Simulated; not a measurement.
# CH4AlNO: a spread of methods and bases, part 2 of 2

Gaussian basis; the settings change from run to run.

### 7 RPBE/pcseg-2

Options: D3(BJ) dispersion.

File in.yaml:

```yaml
crystal:
  periodic: [false, false, false]
  atoms:
    - {symbol: N, position_ang: [0.484960, 0.783575, 1.120309]}
    - {symbol: C, position_ang: [-0.361152, 0.556386, 0.082328]}
    - {symbol: O, position_ang: [-1.264822, 1.333375, -0.188051]}
    - {symbol: Al, position_ang: [-0.166601, -1.082571, -1.070167]}
    - {symbol: H, position_ang: [1.228070, 0.145707, 1.341266]}
    - {symbol: H, position_ang: [0.368534, 1.613262, 1.684629]}
    - {symbol: H, position_ang: [-1.194898, -1.277775, -2.250548]}
    - {symbol: H, position_ang: [0.998010, -2.128960, -0.775667]}
basis:
  gaussian: {orbitals: pcseg-2}
hamiltonian: {xc: {name: RPBE}, dispersion: d3bj}
output: {forces: true}
```

Command:

```sh
$ dft run in.yaml --threads 2 --pin off --events-out ev --progress --plain --max-ram 4352MiB
```

The log of the run, cut to the lines that bear on the results:

```text
Functional definition: RPBE
  name "RPBE"
  cite "Hammer, Hansen & Nørskov, Phys. Rev. B 59, 7413 (1999) doi:10.1103/PhysRevB.59.7413"
  cite "Perdew, Burke & Ernzerhof, Phys. Rev. Lett. 77, 3865 (1996) doi:10.1103/PhysRevLett.77.3865"
[...]
934 factors; their error is unknown
[...]
mean field -11237.43611237 eV, -412.9681601218 hartree, gradient 2.5e-5 eV, S^2 0.000000; 0 other end points of the search recorded, 0 dependent functions left out
[...]
reference -11237.43616433 eV, -412.9681620314 hartree; 19, 19 occupied and 161, 161 virtual orbitals, 934 factors
Total energy: -11238.21824411 eV, -412.9969029332 hartree
Atom 0 at     0.484960     0.783575     1.120309 Å, force     0.296023    -0.026491     0.277551 eV/Å
Atom 1 at    -0.361152     0.556386     0.082328 Å, force     0.476416    -0.826797    -0.198619 eV/Å
Atom 2 at    -1.264822     1.333375    -0.188051 Å, force    -1.084932     0.887026    -0.363208 eV/Å
Atom 3 at    -0.166601    -1.082571    -1.070167 Å, force     0.055804     0.032971     0.083031 eV/Å
Atom 4 at     1.228070     0.145707     1.341266 Å, force     0.271424    -0.232489     0.081095 eV/Å
Atom 5 at     0.368534     1.613262     1.684629 Å, force    -0.025564     0.299327     0.219569 eV/Å
Atom 6 at    -1.194898    -1.277775    -2.250548 Å, force    -0.095451    -0.015574    -0.107322 eV/Å
Atom 7 at     0.998010    -2.128960    -0.775667 Å, force     0.106281    -0.117973     0.007902 eV/Å
Dipole moment:     0.536980    -0.244703     0.338546 e Å
```

Run time: 2.3 s. Hardware: 2 threads of AMD EPYC 7B13, shared host.

Largest force 1.448 eV/Å, dipole 3.27 D.

### 8 PBE0/ANO-RCC-VTZP

Options: charge -1, multiplicity 2, atoms shaken by 0.08 Å, D3(BJ) with three-body dispersion, high accuracy.

File in.yaml:

```yaml
crystal:
  periodic: [false, false, false]
  atoms:
    - {symbol: N, position_ang: [0.501115, 0.828173, 1.132057]}
    - {symbol: C, position_ang: [-0.279636, 0.727930, -0.015315]}
    - {symbol: O, position_ang: [-1.111745, 1.329024, -0.190502]}
    - {symbol: Al, position_ang: [-0.215254, -1.164167, -1.208955]}
    - {symbol: H, position_ang: [1.110134, 0.116609, 1.374441]}
    - {symbol: H, position_ang: [0.279596, 1.723875, 1.716397]}
    - {symbol: H, position_ang: [-1.066323, -1.272278, -2.316522]}
    - {symbol: H, position_ang: [0.905110, -2.016158, -0.846423]}
basis:
  gaussian: {orbitals: ANO-RCC-VTZP}
total_charge: -1
magnetization: {spin_polarized: true, initial_magnetization: 1}
hamiltonian: {xc: {name: PBE0}, dispersion: d3bjatm}
accuracy: high
output: {forces: true}
```

The command is unchanged.

The log of the run, cut to the lines that bear on the results:

```text
Functional definition: PBE0
  name "PBE0"
  cite "Adamo & Barone, J. Chem. Phys. 110, 6158 (1999) doi:10.1063/1.478522"
  cite "Perdew, Burke & Ernzerhof, Phys. Rev. Lett. 77, 3865 (1996) doi:10.1103/PhysRevLett.77.3865"
  parent pbe
[...]
3432 factors; integrals over basis functions are off by at most 3.5e-9 eV
[...]
mean field -11241.97934887 eV, -413.1351209837 hartree, gradient 8.3e-8 eV, S^2 0.756502; 1 other end points of the search recorded, 0 dependent functions left out
[...]
reference -11241.97935288 eV, -413.1351211311 hartree; 20, 19 occupied and 160, 161 virtual orbitals, 3432 factors
Total energy: -11242.09330352 eV, -413.1393087399 hartree
Relativity: scalar
Atom 0 at     0.501115     0.828173     1.132057 Å, force    -1.365068     3.934397     0.754904 eV/Å
Atom 1 at    -0.279636     0.727930    -0.015315 Å, force    17.876473   -16.370495     2.924823 eV/Å
Atom 2 at    -1.111745     1.329024    -0.190502 Å, force   -19.273779    15.416441    -4.159488 eV/Å
Atom 3 at    -0.215254    -1.164167    -1.208955 Å, force     0.713832     2.411358     3.346716 eV/Å
Atom 4 at     1.110134     0.116609     1.374441 Å, force     1.330392    -1.114210     0.676715 eV/Å
Atom 5 at     0.279596     1.723875     1.716397 Å, force     0.833151    -2.403233    -0.867604 eV/Å
Atom 6 at    -1.066323    -1.272278    -2.316522 Å, force    -2.206712    -0.168302    -3.063121 eV/Å
Atom 7 at     0.905110    -2.016158    -0.846423 Å, force     2.091710    -1.705956     0.387056 eV/Å
Dipole moment:     0.234097     0.677610     0.671843 e Å
```

Wall time 2.7 min (2 threads of AMD EPYC 7B13, shared host); peak memory 1.3 GiB.

Largest force 25.029 eV/Å, ⟨S²⟩ 0.757.

### 9 wPBEh/def2-mTZVPP

This run has charge -1, multiplicity 2, a point charge of 0.50 e beside it, high accuracy.

File in.yaml:

```yaml
crystal:
  periodic: [false, false, false]
  atoms:
    - {symbol: N, position_ang: [0.484960, 0.783575, 1.120309]}
    - {symbol: C, position_ang: [-0.361152, 0.556386, 0.082328]}
    - {symbol: O, position_ang: [-1.264822, 1.333375, -0.188051]}
    - {symbol: Al, position_ang: [-0.166601, -1.082571, -1.070167]}
    - {symbol: H, position_ang: [1.228070, 0.145707, 1.341266]}
    - {symbol: H, position_ang: [0.368534, 1.613262, 1.684629]}
    - {symbol: H, position_ang: [-1.194898, -1.277775, -2.250548]}
    - {symbol: H, position_ang: [0.998010, -2.128960, -0.775667]}
basis:
  gaussian: {orbitals: def2-mTZVPP, point_charges: [{charge: 0.50, position_ang: [5.069, -0.045, -0.055]}]}
total_charge: -1
magnetization: {spin_polarized: true, initial_magnetization: 1}
hamiltonian: {xc: {name: wPBEh}}
accuracy: high
output: {forces: true}
```

Same command.

The log of the run, cut to the lines that bear on the results:

```text
Functional definition: wPBEh
  name "wPBEh"
  cite "Heyd, Scuseria & Ernzerhof, J. Chem. Phys. 118, 8207 (2003) doi:10.1063/1.1564060"
  cite "Krukau, Vydrov, Izmaylov & Scuseria, J. Chem. Phys. 125, 224106 (2006) doi:10.1063/1.2404663"
  cite "Heyd & Scuseria, J. Chem. Phys. 120, 7274 (2004) doi:10.1063/1.1668634"
  cite "Ernzerhof & Perdew, J. Chem. Phys. 109, 3313 (1998) doi:10.1063/1.476928"
  cite "Perdew, Burke & Ernzerhof, Phys. Rev. Lett. 77, 3865 (1996) doi:10.1103/PhysRevLett.77.3865"
  parent pbe
[...]
2254 factors; integrals over basis functions are off by at most 3.8e-9 eV
107 factors; integrals over basis functions are off by at most 1.7e-9 eV
[...]
mean field -11231.55191947 eV, -412.7519200211 hartree, gradient 4.2e-8 eV, S^2 0.754966; 0 other end points of the search recorded, 0 dependent functions left out
[...]
reference -11231.55192326 eV, -412.7519201605 hartree; 20, 19 occupied and 89, 90 virtual orbitals, 2254 factors
Total energy: -11231.55192326 eV, -412.7519201605 hartree
Atom 0 at     0.484960     0.783575     1.120309 Å, force     0.506045     0.654956     0.859241 eV/Å
Atom 1 at    -0.361152     0.556386     0.082328 Å, force    -0.055299    -1.452384    -1.190434 eV/Å
Atom 2 at    -1.264822     1.333375    -0.188051 Å, force    -0.422814     1.031252     0.396927 eV/Å
Atom 3 at    -0.166601    -1.082571    -1.070167 Å, force     0.197262     0.140765     0.017335 eV/Å
Atom 4 at     1.228070     0.145707     1.341266 Å, force    -0.158291    -0.069758    -0.048423 eV/Å
Atom 5 at     0.368534     1.613262     1.684629 Å, force    -0.003593     0.029571     0.074779 eV/Å
Atom 6 at    -1.194898    -1.277775    -2.250548 Å, force    -0.162889    -0.066800    -0.194895 eV/Å
Atom 7 at     0.998010    -2.128960    -0.775667 Å, force     0.304625    -0.237159     0.152768 eV/Å
Dipole moment:     0.319890     0.560873     0.980087 e Å
```

It took 9 s on 2 threads of AMD EPYC 7B13, shared host; peak memory 0.56 GiB.

Largest force 1.879 eV/Å, ⟨S²⟩ 0.755.

### 10 BHLYP/aug-cc-pVDZ

Set apart from the defaults: multiplicity 3, D4 dispersion, high accuracy.

in.yaml, as its differences from that of step 9:

```diff
@@ -12,7 +12,5 @@
 basis:
-  gaussian: {orbitals: def2-mTZVPP, point_charges: [{charge: 0.50, position_ang: [5.069, -0.045, -0.055]}]}
-total_charge: -1
-magnetization: {spin_polarized: true, initial_magnetization: 1}
-hamiltonian: {xc: {name: wPBEh}}
+  gaussian: {orbitals: aug-cc-pVDZ}
+magnetization: {spin_polarized: true, initial_magnetization: 2}
+hamiltonian: {xc: {name: BHLYP}, dispersion: d4}
 accuracy: high
-output: {forces: true}
```

Same command.

The log of the run:

```text
Functional definition: BHLYP
  name "BHLYP"
  cite "Becke, J. Chem. Phys. 98, 1372 (1993) doi:10.1063/1.464304"
  cite "Becke, Phys. Rev. A 38, 3098 (1988) doi:10.1103/PhysRevA.38.3098"
  cite "Lee, Yang & Parr, Phys. Rev. B 37, 785 (1988) doi:10.1103/PhysRevB.37.785"
  parameter a = 0.5
  exchange = (1 - a)*b88_x + a*exact_x
  correlation = lyp_c
2640 factors; integrals over basis functions are off by at most 3.5e-9 eV
mean field evaluation 1: about -11222.7744 eV, gradient 3.9e1 eV
mean field evaluation 2: about -11215.4960 eV, gradient 5.6e1 eV
mean field evaluation 4: about -11230.6456 eV, gradient 6.8e0 eV
mean field evaluation 8: about -11230.9095 eV, gradient 3.4e-1 eV
mean field evaluation 16: about -11230.9117 eV, gradient 8.3e-4 eV
mean field evaluation 32: about -11230.9117 eV, gradient 2.1e-7 eV
mean field -11230.91174394 eV, -412.7283940044 hartree, gradient 9.5e-8 eV, S^2 2.012190; 2 other end points of the search recorded, 0 dependent functions left out
reference -11230.91178236 eV, -412.7283954164 hartree; 20, 18 occupied and 112, 114 virtual orbitals, 2640 factors
Total energy: -11231.07152672 eV, -412.7342659134 hartree
```

Wall time 14 s (2 threads of AMD EPYC 7B13, shared host); peak memory 0.74 GiB.

⟨S²⟩ 2.012.

### 11 The runs in one table

```
              level  charge  multiplicity               geometry  functions  energy (eV)     time
    wPBEh/def2-SVPD       0             1                relaxed        119   -11223.073    2.5 s
     r2SCAN0/6-31G*       1             2                relaxed         72   -11222.329      4 s
     r2SCANh/STO-3G      -1             2                 shaken         28   -11074.955    1.8 s
    PBE-QIDH/STO-3G       0             1                 shaken         28   -11072.666    1.2 s
wB97M-V/aug-pcseg-2       0             1                relaxed        280   -11235.676     16 s
       RPBE/pcseg-2       0             1                relaxed        180   -11238.218    2.3 s
  PBE0/ANO-RCC-VTZP      -1             2                 shaken        180   -11242.093  2.7 min
  wPBEh/def2-mTZVPP      -1             2  relaxed, point charge        109   -11231.552      9 s
  BHLYP/aug-cc-pVDZ       0             3                relaxed        132   -11231.072     14 s
```

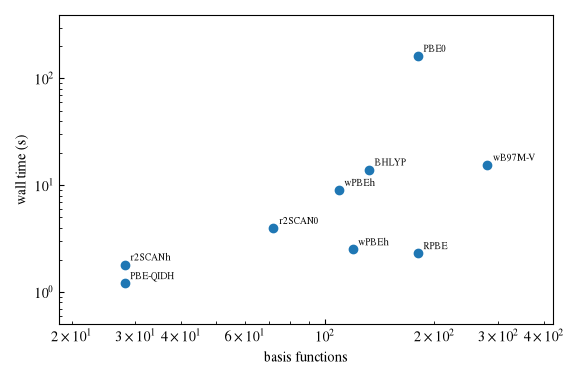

Wall time against the number of basis functions (shared host).

### 12 Summary of results

What follows sums up all 2 parts.

| quantity | value |
| --- | --- |
| runs | 9 |
| quickest | PBE-QIDH/STO-3G, 1.2 s |
| slowest | PBE0/ANO-RCC-VTZP, 2.7 min |
| spread of total energies, same state and geometry | 15.1 eV |
| dipole, same state and geometry | 3.27 to 3.51 D |

What this shows: PBE0/ANO-RCC-VTZP took 134 times as long as PBE-QIDH/STO-3G. The jobs differ in tasks and options as well as level. The totals spread over 15 eV; they can't be compared across methods or bases. At the PBE0-D4/def2-TZVP geometry and in the same state, runs without warnings or point charges leave forces up to 1.45 eV/Å (RPBE/pcseg-2), against 41.0 eV/Å where the atoms were moved.
